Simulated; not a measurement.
# CHAl (singlet): the correlation ladder at distance Al1–C2 = 2.934 Å, 6-31G

How much of the correlation energy of CHAl (singlet) does each wave-function method recover here?

Program: an electronic-structure code, Gaussian basis. Level of theory: 6-31G, core rule «outside noble gas», up to 6 orbitals frozen. These are calculated values, not measurements.

To be run: UHF; CCSD(T) on RHF; CCSD(T) on UHF; BCCD(T) on RHF; CISD; CCSDT(Q) on RHF; CCSDT(Q) on UHF; CCSDTQ on RHF; CCSDTQ on UHF; CASSCF and MRCISD+Q, 2 electrons in 2 orbitals; CASSCF and NEVPT2, 2 electrons in 2 orbitals; CASSCF and MRCISD+Q, 8 electrons in 9 orbitals; CASSCF and MRCISD+Q(relaxed), 8 electrons in 9 orbitals; CASSCF and NEVPT2, 8 electrons in 9 orbitals; Full CI.

21 further runs of the same task are left out: 1 for a known fault of the program, 18 that didn't finish, 2 set aside as unsound or not needed.

## (1) The geometry

The geometry derives from a PBE0/def2-TZVP stationary point (not a proven minimum). One bond is set to the value named and the two fragments are kept rigid.

3 atoms, charge 0, spin multiplicity 1.

Atoms are counted from 1 here; the program's logs count them from 0.

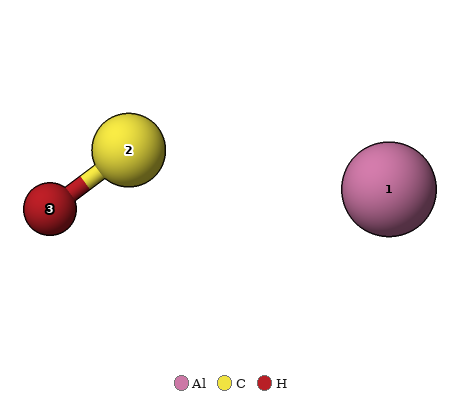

The geometry (aluminium pink, carbon yellow, hydrogen red); atoms are numbered from 1 in the order of the file.

In the tables R marks a restricted determinant and U an unrestricted one; 'pair' is the active space of 2 electrons in 2 orbitals; 'valence' is the active space of 8 electrons in 9 orbitals; energies count from the table's Hartree-Fock row.

## (2) UHF

in.yaml reads:

```yaml
crystal:
  periodic: [false, false, false]
  atoms:
    - {symbol: Al, position_ang: [0.000000, -0.069599, 2.226554]}
    - {symbol: C, position_ang: [0.000000, -0.321048, -0.696651]}
    - {symbol: H, position_ang: [0.000000, 0.390648, -1.529902]}
basis:
  gaussian: {orbitals: 6-31G}
magnetization: {spin_polarized: true, initial_magnetization: 0}
hamiltonian: {xc: hf}
output: {orbitals: {seedname: orbitals}}
```

Command:

```
> dft run in.yaml --threads 1 --pin off --events-out ev --progress --plain --max-ram 2393MiB
```

Output:

```text
Functional definition: HF
  name "HF"
  cite "Fock, Z. Phys. 61, 126 (1930) doi:10.1007/BF01340294"
  parent pbe
  exchange = exact_x
  correlation = 0
297 factors; integrals over basis functions are off by at most 2.9e-4 eV
mean field evaluation 1: about -7620.3654 eV, gradient 9.7e0 eV
mean field evaluation 2: about -7620.3652 eV, gradient 9.7e0 eV
mean field evaluation 4: about -7621.4701 eV, gradient 1.1e0 eV
mean field evaluation 8: about -7621.4968 eV, gradient 8.4e-3 eV
mean field evaluation 16: about -7622.4489 eV, gradient 3.3e-1 eV
mean field evaluation 32: about -7622.6548 eV, gradient 3.8e-6 eV
mean field evaluation 64: about -7622.3732 eV, gradient 5.0e-1 eV
mean field evaluation 96: about -7622.5185 eV, gradient 2.5e-1 eV
mean field evaluation 128: about -7622.6284 eV, gradient 2.7e-1 eV
mean field evaluation 160: about -7621.9150 eV, gradient 2.4e0 eV
mean field evaluation 192: about -7622.2151 eV, gradient 1.1e0 eV
mean field evaluation 224: about -7622.2716 eV, gradient 2.0e0 eV
mean field evaluation 256: about -7621.8869 eV, gradient 3.5e0 eV
mean field evaluation 288: about -7622.2524 eV, gradient 3.1e-1 eV
mean field evaluation 320: about -7622.0841 eV, gradient 1.3e0 eV
mean field evaluation 352: about -7619.3411 eV, gradient 6.0e0 eV
mean field evaluation 384: about -7619.6642 eV, gradient 5.2e0 eV
mean field -7622.65484850 eV, -280.1273988614 hartree, gradient 3.2e-6 eV, S^2 1.210876; 8 other end points of the search recorded, 0 dependent functions left out
reference -7622.65484850 eV, -280.1273988614 hartree; 10, 10 occupied and 14, 14 virtual orbitals, 297 factors
Total energy: -7622.65484850 eV, -280.1273988614 hartree
```

Run time: 1.2 s. Hardware: 1 thread of Arm Neoverse N1, shared host.

From the report: ⟨S²⟩ of the determinant 1.211 (pure singlet: 0.00). The determinant is far from a pure spin state, so its energy mixes those of several spin states (harmless only where they are near-degenerate, as at dissociation).

The unrestricted solution breaks the spin symmetry, so the restricted determinant is unstable here.

## (3) CCSD(T) on RHF

in.yaml, as its differences from that of step 2:

```diff
@@ -8,4 +8,3 @@
   gaussian: {orbitals: 6-31G}
-magnetization: {spin_polarized: true, initial_magnetization: 0}
-hamiltonian: {xc: hf}
-output: {orbitals: {seedname: orbitals}}
+magnetization: {spin_polarized: false}
+correlation: {method: ccsd_t, electrons: outside_noble_gas}
```

Launched as before.

Output, cut to the lines that bear on the results:

```text
Functional definition: HF
  name "HF"
  cite "Fock, Z. Phys. 61, 126 (1930) doi:10.1007/BF01340294"
  parent pbe
[...]
297 factors; integrals over basis functions are off by at most 2.9e-4 eV
[...]
mean field -7621.49682050 eV, -280.0848421172 hartree, gradient 2.6e-6 eV, S^2 0.000000; 7 other end points of the search recorded, 0 dependent functions left out; unrestricted orbitals would lower it
[...]
determinant -7621.49682050 eV, -280.0848421172 hartree, with singles and doubles -7625.20724275 eV, -280.2211976200 hartree
determinant -7620.72032921 eV, -280.0563065886 hartree, with singles and doubles -7624.75524352 eV, -280.2045869547 hartree
determinant -7621.49682050 eV, -280.0848421172 hartree, with singles and doubles -7625.21550376 eV, -280.2215012064 hartree
determinant -7620.72032921 eV, -280.0563065886 hartree, with singles and doubles -7624.76924749 eV, -280.2051015912 hartree
[...]
unrestricted determinant -7622.65484850 eV, -280.1273988614 hartree, S^2 1.2109
6 core orbitals not correlated: weight in the atoms' cores, before any rotation towards them, 1.000 or more for the frozen orbitals, at most 0.000 for the correlated occupied ones
reference -7621.49682050 eV, -280.0848421172 hartree; 4, 4 occupied and 14, 14 virtual orbitals, 297 factors
second order -2.69274401 eV of doubles, -0.00000000 eV of singles
cycle   1  -3.71868573 eV  change   -2.5e-6 eV  update   4.7e-6
perturbative correction -0.15639690 eV, -0.0057474800 hartree
Total energy: -7625.37190313 eV, -280.2272487773 hartree
```

Wall time 2.2 s (1 thread of Arm Neoverse N1, shared host).

From the report: correlation -3.8751 eV; T1 0.062; largest double amplitude 0.17.

## (4) CCSD(T) on UHF

in.yaml, as its differences from that of step 3:

```diff
@@ -8,3 +8,3 @@
   gaussian: {orbitals: 6-31G}
-magnetization: {spin_polarized: false}
+magnetization: {spin_polarized: true, initial_magnetization: 0}
 correlation: {method: ccsd_t, electrons: outside_noble_gas}
```

Same command.

Output, cut to the lines that bear on the results:

```text
Functional definition: HF
  name "HF"
  cite "Fock, Z. Phys. 61, 126 (1930) doi:10.1007/BF01340294"
  parent pbe
[...]
297 factors; integrals over basis functions are off by at most 2.9e-4 eV
[...]
mean field -7622.65484850 eV, -280.1273988614 hartree, gradient 1.7e-6 eV, S^2 1.210876; 36 other end points of the search recorded, 0 dependent functions left out
determinant -7622.65484850 eV, -280.1273988614 hartree, with singles and doubles -7625.73922305 eV, -280.2407475353 hartree
determinant -7622.45126718 eV, -280.1199173860 hartree, with singles and doubles -7625.75927492 eV, -280.2414844281 hartree
determinant -7622.37783436 eV, -280.1172187794 hartree, with singles and doubles -7625.16471902 eV, -280.2196349017 hartree
determinant -7622.37111447 eV, -280.1169718279 hartree, with singles and doubles -7625.33488294 eV, -280.2258883104 hartree
[...]
determinant -7622.37111447 eV, -280.1169718279 hartree, with singles and doubles -7625.73306845 eV, -280.2405213580 hartree
determinant -7622.33269902 eV, -280.1155600865 hartree, with singles and doubles -7625.67018098 eV, -280.2382102862 hartree
6 core orbitals not correlated: weight in the atoms' cores, before any rotation towards them, 1.000 or more for the frozen orbitals, at most 0.000 for the correlated occupied ones
reference -7622.45126718 eV, -280.1199173860 hartree; 4, 4 occupied and 14, 14 virtual orbitals, 297 factors
second order -2.32002440 eV of doubles, -0.00000000 eV of singles
cycle   1  -3.47443462 eV  change   -1.1e-7 eV  update   5.7e-6
[...]
cycle   5  -3.47442634 eV  change    1.5e-6 eV  update   1.0e-6
perturbative correction -0.25413387 eV, -0.0093392474 hartree
WARN: the results are in doubt because among natural orbitals full CI differs from the method by +0.898 eV
Total energy: -7626.17982740 eV, -280.2569394465 hartree
In doubt: among natural orbitals full CI differs from the method by +0.898 eV
```

It took 7 s on 1 thread of Arm Neoverse N1, shared host.

From the report: ⟨S²⟩ of the determinant 1.029 (pure singlet: 0.00); correlation -3.7286 eV; T1 0.047; largest double amplitude 0.28. The determinant is far from a pure spin state, so its energy mixes those of several spin states (harmless only where they are near-degenerate, as at dissociation). The program marks this result as in doubt; its last lines say why.

## (5) BCCD(T) on RHF

in.yaml, as its differences from that of step 4:

```diff
@@ -8,3 +8,3 @@
   gaussian: {orbitals: 6-31G}
-magnetization: {spin_polarized: true, initial_magnetization: 0}
-correlation: {method: ccsd_t, electrons: outside_noble_gas}
+magnetization: {spin_polarized: false}
+correlation: {method: bccd_t, electrons: outside_noble_gas}
```

The command is unchanged.

Output, cut to the lines that bear on the results:

```text
Functional definition: HF
  name "HF"
  cite "Fock, Z. Phys. 61, 126 (1930) doi:10.1007/BF01340294"
  parent pbe
[...]
297 factors; integrals over basis functions are off by at most 2.9e-4 eV
[...]
mean field -7621.49682050 eV, -280.0848421172 hartree, gradient 2.6e-6 eV, S^2 0.000000; 7 other end points of the search recorded, 0 dependent functions left out; unrestricted orbitals would lower it
[...]
determinant -7621.49682050 eV, -280.0848421172 hartree, with singles and doubles -7625.20724275 eV, -280.2211976200 hartree
determinant -7620.72032921 eV, -280.0563065886 hartree, with singles and doubles -7624.75524352 eV, -280.2045869547 hartree
determinant -7621.49682050 eV, -280.0848421172 hartree, with singles and doubles -7625.21550376 eV, -280.2215012064 hartree
determinant -7620.72032921 eV, -280.0563065886 hartree, with singles and doubles -7624.76924749 eV, -280.2051015912 hartree
[...]
unrestricted determinant -7622.65484850 eV, -280.1273988614 hartree, S^2 1.2109
6 core orbitals not correlated: weight in the atoms' cores, before any rotation towards them, 1.000 or more for the frozen orbitals, at most 0.000 for the correlated occupied ones
reference -7621.49682050 eV, -280.0848421172 hartree; 4, 4 occupied and 14, 14 virtual orbitals, 297 factors
second order -2.69274401 eV of doubles, -0.00000000 eV of singles
cycle   1  -3.70201435 eV  change    1.7e-2 eV  update   5.0e-2
[...]
cycle  18  -3.70169252 eV  change   -6.1e-6 eV  update   7.7e-6
perturbative correction -0.15951194 eV, -0.0058619555 hartree
Total energy: -7625.35802495 eV, -280.2267387636 hartree
```

Run time: 2.2 s. Hardware: 1 thread of Arm Neoverse N1, shared host.

From the report: correlation -3.8612 eV; largest double amplitude 0.14.

## (6) CISD

in.yaml, as its differences from that of step 5:

```diff
@@ -8,3 +8,2 @@
   gaussian: {orbitals: 6-31G}
-magnetization: {spin_polarized: false}
-correlation: {method: bccd_t, electrons: outside_noble_gas}
+correlation: {active_space: {ras: {orbitals: [4, 0, 14], electrons: 8, max_holes: 2, max_particles: 2}, fixed_orbitals: true}}
```

Same command.

Output:

```text
Functional definition: HF
  name "HF"
  cite "Fock, Z. Phys. 61, 126 (1930) doi:10.1007/BF01340294"
  parent pbe
  exchange = exact_x
  correlation = 0
297 factors; integrals over basis functions are off by at most 2.9e-4 eV
mean field evaluation 1: about -7620.3654 eV, gradient 1.4e1 eV
mean field evaluation 2: about -7620.3652 eV, gradient 1.4e1 eV
mean field evaluation 4: about -7621.4701 eV, gradient 1.5e0 eV
mean field evaluation 8: about -7621.4968 eV, gradient 2.0e-3 eV
mean field evaluation 16: about -7619.7530 eV, gradient 1.1e1 eV
mean field evaluation 32: about -7621.4929 eV, gradient 3.0e-1 eV
mean field evaluation 64: about -7620.7203 eV, gradient 2.7e-6 eV
mean field -7621.49682050 eV, -280.0848421172 hartree, gradient 2.6e-6 eV, S^2 0.000000; 7 other end points of the search recorded, 0 dependent functions left out
reference -7621.49682050 eV, -280.0848421172 hartree; 10, 10 occupied and 14, 14 virtual orbitals, 297 factors
state -7624.85853619 eV, -280.2083828902 hartree
Total energy: -7624.85853619 eV, -280.2083828902 hartree
```

Wall time 0.72 s (1 thread of Arm Neoverse N1, shared host).

From the report: 2,549 determinants.

## (7) CCSDT(Q) on RHF

in.yaml, as its differences from that of step 6:

```diff
@@ -8,2 +8,3 @@
   gaussian: {orbitals: 6-31G}
-correlation: {active_space: {ras: {orbitals: [4, 0, 14], electrons: 8, max_holes: 2, max_particles: 2}, fixed_orbitals: true}}
+magnetization: {spin_polarized: false}
+correlation: {method: ccsdt_q, electrons: outside_noble_gas}
```

The command is unchanged.

Output, cut to the lines that bear on the results:

```text
Functional definition: HF
  name "HF"
  cite "Fock, Z. Phys. 61, 126 (1930) doi:10.1007/BF01340294"
  parent pbe
[...]
499 factors; integrals over basis functions are off by at most 1.3e-7 eV
[...]
mean field -7621.49680073 eV, -280.0848413909 hartree, gradient 2.8e-6 eV, S^2 0.000000; 7 other end points of the search recorded, 0 dependent functions left out; unrestricted orbitals would lower it
[...]
determinant -7621.49680073 eV, -280.0848413909 hartree, with singles and doubles -7625.20724113 eV, -280.2211975604 hartree
determinant -7620.72031457 eV, -280.0563060506 hartree, with singles and doubles -7624.75522859 eV, -280.2045864061 hartree
determinant -7621.49680073 eV, -280.0848413909 hartree, with singles and doubles -7625.21550245 eV, -280.2215011584 hartree
determinant -7620.72031457 eV, -280.0563060506 hartree, with singles and doubles -7624.76923623 eV, -280.2051011771 hartree
unrestricted determinant -7622.65485129 eV, -280.1273989639 hartree, S^2 1.2109
6 core orbitals not correlated: weight in the atoms' cores, before any rotation towards them, 1.000 or more for the frozen orbitals, at most 0.000 for the correlated occupied ones
reference -7621.49680073 eV, -280.0848413909 hartree; 4, 4 occupied and 14, 14 virtual orbitals, 499 factors
second order -2.69279554 eV of doubles, -0.00000000 eV of singles
cycle   1  -3.20705179 eV  change   -5.1e-1 eV  update   1.2e-1
[...]
cycle  45  -3.90894052 eV  change    5.3e-7 eV  update   5.1e-7
perturbative correction -0.03800191 eV, -0.0013965443 hartree
Total energy: -7625.44374316 eV, -280.2298888496 hartree
```

Wall time 3.3 s (1 thread of Arm Neoverse N1, shared host).

From the report: correlation -3.9469 eV; T1 0.075; largest double amplitude 0.17.

## (8) CCSDT(Q) on UHF

in.yaml, as its differences from that of step 7:

```diff
@@ -8,3 +8,3 @@
   gaussian: {orbitals: 6-31G}
-magnetization: {spin_polarized: false}
+magnetization: {spin_polarized: true, initial_magnetization: 0}
 correlation: {method: ccsdt_q, electrons: outside_noble_gas}
```

Launched as before.

Output, cut to the lines that bear on the results:

```text
Functional definition: HF
  name "HF"
  cite "Fock, Z. Phys. 61, 126 (1930) doi:10.1007/BF01340294"
  parent pbe
[...]
499 factors; integrals over basis functions are off by at most 1.3e-7 eV
[...]
mean field -7622.65485129 eV, -280.1273989639 hartree, gradient 1.7e-6 eV, S^2 1.210880; 36 other end points of the search recorded, 0 dependent functions left out
determinant -7622.65485129 eV, -280.1273989639 hartree, with singles and doubles -7625.73923599 eV, -280.2407480110 hartree
determinant -7622.45126837 eV, -280.1199174296 hartree, with singles and doubles -7625.75928826 eV, -280.2414849184 hartree
determinant -7622.37784257 eV, -280.1172190813 hartree, with singles and doubles -7625.16472246 eV, -280.2196350282 hartree
determinant -7622.37111822 eV, -280.1169719657 hartree, with singles and doubles -7625.33491218 eV, -280.2258893848 hartree
[...]
determinant -7622.37111822 eV, -280.1169719657 hartree, with singles and doubles -7625.73309104 eV, -280.2405221881 hartree
determinant -7622.33269686 eV, -280.1155600070 hartree, with singles and doubles -7625.67019454 eV, -280.2382107843 hartree
[...]
6 core orbitals not correlated: weight in the atoms' cores, before any rotation towards them, 1.000 or more for the frozen orbitals, at most 0.000 for the correlated occupied ones
reference -7622.45126837 eV, -280.1199174296 hartree; 4, 4 occupied and 14, 14 virtual orbitals, 499 factors
second order -2.32005740 eV of doubles, -0.00000000 eV of singles
cycle   1  -2.79974030 eV  change   -4.8e-1 eV  update   1.1e-1
[...]
cycle   7  -3.93176721 eV  change   -1.2e-7 eV  update   4.0e-8
perturbative correction -0.05614278 eV, -0.0020632093 hartree
WARN: the results are in doubt because among natural orbitals full CI differs from the method by +1.052 eV
Total energy: -7626.43917837 eV, -280.2664704189 hartree
In doubt: among natural orbitals full CI differs from the method by +1.052 eV
```

It took 14 s on 1 thread of Arm Neoverse N1, shared host.

From the report: ⟨S²⟩ of the determinant 1.029 (pure singlet: 0.00); correlation -3.9879 eV; T1 0.073; largest double amplitude 0.52. The determinant is far from a pure spin state, so its energy mixes those of several spin states (harmless only where they are near-degenerate, as at dissociation). Mind the lines of doubt at the end of the log.

## (9) CCSDTQ on RHF

in.yaml, as its differences from that of step 8:

```diff
@@ -8,3 +8,3 @@
   gaussian: {orbitals: 6-31G}
-magnetization: {spin_polarized: true, initial_magnetization: 0}
-correlation: {method: ccsdt_q, electrons: outside_noble_gas}
+magnetization: {spin_polarized: false}
+correlation: {method: ccsdtq, electrons: outside_noble_gas}
```

The command is unchanged.

Output, cut to the lines that bear on the results:

```text
Functional definition: HF
  name "HF"
  cite "Fock, Z. Phys. 61, 126 (1930) doi:10.1007/BF01340294"
  parent pbe
[...]
499 factors; integrals over basis functions are off by at most 1.3e-7 eV
[...]
mean field -7621.49680073 eV, -280.0848413909 hartree, gradient 2.8e-6 eV, S^2 0.000000; 7 other end points of the search recorded, 0 dependent functions left out; unrestricted orbitals would lower it
[...]
determinant -7621.49680073 eV, -280.0848413909 hartree, with singles and doubles -7625.20724113 eV, -280.2211975604 hartree
determinant -7620.72031457 eV, -280.0563060506 hartree, with singles and doubles -7624.75522859 eV, -280.2045864061 hartree
determinant -7621.49680073 eV, -280.0848413909 hartree, with singles and doubles -7625.21550245 eV, -280.2215011584 hartree
determinant -7620.72031457 eV, -280.0563060506 hartree, with singles and doubles -7624.76923623 eV, -280.2051011771 hartree
unrestricted determinant -7622.65485129 eV, -280.1273989639 hartree, S^2 1.2109
6 core orbitals not correlated: weight in the atoms' cores, before any rotation towards them, 1.000 or more for the frozen orbitals, at most 0.000 for the correlated occupied ones
reference -7621.49680073 eV, -280.0848413909 hartree; 4, 4 occupied and 14, 14 virtual orbitals, 499 factors
second order -2.69279554 eV of doubles, -0.00000000 eV of singles
cycle   1  -3.20705110 eV  change   -5.1e-1 eV  update   1.2e-1
[...]
cycle   9  -3.94649463 eV  change    4.2e-7 eV  update   2.8e-7
Total energy: -7625.44329536 eV, -280.2298723934 hartree
```

Wall time 31 s (1 thread of Arm Neoverse N1, shared host).

From the report: correlation -3.9465 eV; T1 0.076; largest double amplitude 0.22.

## (10) CCSDTQ on UHF

in.yaml, as its differences from that of step 9:

```diff
@@ -8,3 +8,3 @@
   gaussian: {orbitals: 6-31G}
-magnetization: {spin_polarized: false}
+magnetization: {spin_polarized: true, initial_magnetization: 0}
 correlation: {method: ccsdtq, electrons: outside_noble_gas}
```

The command is unchanged.

Output, cut to the lines that bear on the results:

```text
Functional definition: HF
  name "HF"
  cite "Fock, Z. Phys. 61, 126 (1930) doi:10.1007/BF01340294"
  parent pbe
[...]
499 factors; integrals over basis functions are off by at most 1.3e-7 eV
[...]
mean field -7622.65485129 eV, -280.1273989639 hartree, gradient 1.7e-6 eV, S^2 1.210880; 36 other end points of the search recorded, 0 dependent functions left out
determinant -7622.65485129 eV, -280.1273989639 hartree, with singles and doubles -7625.73923599 eV, -280.2407480110 hartree
determinant -7622.45126837 eV, -280.1199174296 hartree, with singles and doubles -7625.75928826 eV, -280.2414849184 hartree
determinant -7622.37784257 eV, -280.1172190813 hartree, with singles and doubles -7625.16472246 eV, -280.2196350282 hartree
determinant -7622.37111822 eV, -280.1169719657 hartree, with singles and doubles -7625.33491218 eV, -280.2258893848 hartree
[...]
determinant -7622.45126837 eV, -280.1199174296 hartree, with singles and doubles -7625.92571669 eV, -280.2476010504 hartree
determinant -7622.37111822 eV, -280.1169719657 hartree, with singles and doubles -7625.73309104 eV, -280.2405221881 hartree
determinant -7622.33269686 eV, -280.1155600070 hartree, with singles and doubles -7625.67019454 eV, -280.2382107843 hartree
[...]
6 core orbitals not correlated: weight in the atoms' cores, before any rotation towards them, 1.000 or more for the frozen orbitals, at most 0.000 for the correlated occupied ones
reference -7622.45126837 eV, -280.1199174296 hartree; 4, 4 occupied and 14, 14 virtual orbitals, 499 factors
second order -2.32005740 eV of doubles, -0.00000000 eV of singles
cycle   1  -2.79974030 eV  change   -4.8e-1 eV  update   1.1e-1
[...]
cycle  49  -3.97580230 eV  change    3.6e-7 eV  update   8.2e-7
WARN: the results are in doubt because among natural orbitals full CI differs from the method by +1.050 eV
Total energy: -7626.42707067 eV, -280.2660254692 hartree
In doubt: among natural orbitals full CI differs from the method by +1.050 eV
```

It took 1.9 min on 1 thread of Arm Neoverse N1, shared host.

From the report: ⟨S²⟩ of the determinant 1.029 (pure singlet: 0.00); correlation -3.9758 eV; T1 0.076; largest double amplitude 0.54. The determinant is far from a pure spin state, so its energy mixes those of several spin states (harmless only where they are near-degenerate, as at dissociation). Mind the lines of doubt at the end of the log.

(Continued in part 2 of 2.)
